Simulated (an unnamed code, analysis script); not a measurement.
# Holding the magnetic moment of FeSb

FeSb, hexagonal, space group P6₃/mmc (No. 194); a = 4.060 Å and c = 5.130 Å. The total spin moment was held at a series of values (the cell holds 4 atoms), computed with PBE in the unnamed code (a plane-wave cutoff of 420 eV and 11 × 11 × 8 k-points). The second plot shows the slope dE/dM, which is the magnetic field needed to hold each moment (1 meV/μB is 17.3 T). Energies count from the state without a moment.

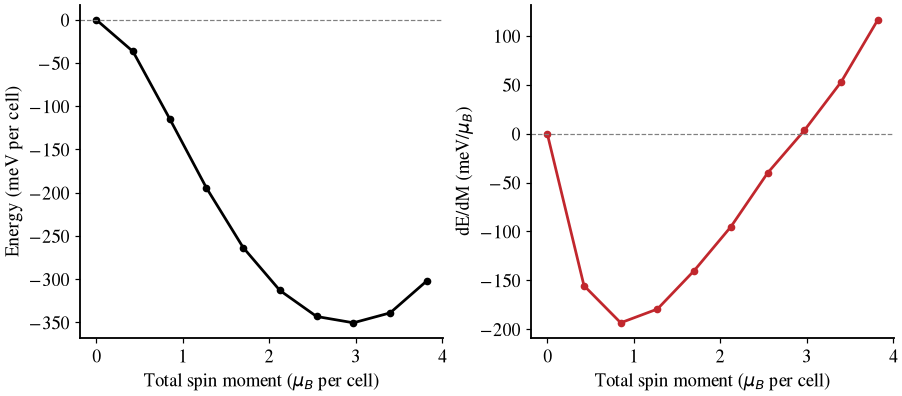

The curve falls from the start: without spin the crystal is unstable towards a moment, as by Stoner's criterion. A run with a free moment settles at 2.94 μB per cell, where the slope vanishes. The lowest point of the curve is 350 meV below the state without spin. Holding 3.83 μB would take about 2000 T. Only uniform moments are compared here, while the real crystal is an antiferromagnet below about 232 K (arXiv:1406.7767).

Measured cost of this study's runs, whether or not they are used above (unnamed code, FeSb, 4 atoms, k-mesh 11×11×8, cutoff 420 eV), on shared hosts:

| run | level | hardware | runs | wall time |
| --- | --- | --- | --- | --- |
| SCF, from a saved state | PBE, spin-polarised | 2 threads of Arm Neoverse V2 | 1 | 9.2 s |
| SCF | PBE | 1 thread of Arm Neoverse V2 | 2 | 6.7 to 7.1 s each |
| SCF | PBE, spin-polarised | 1 thread of Arm Neoverse V2 | 13 | 26 to 62 s each |

Each time is that of one step. Some steps read the files of earlier runs, which need not all be listed here.
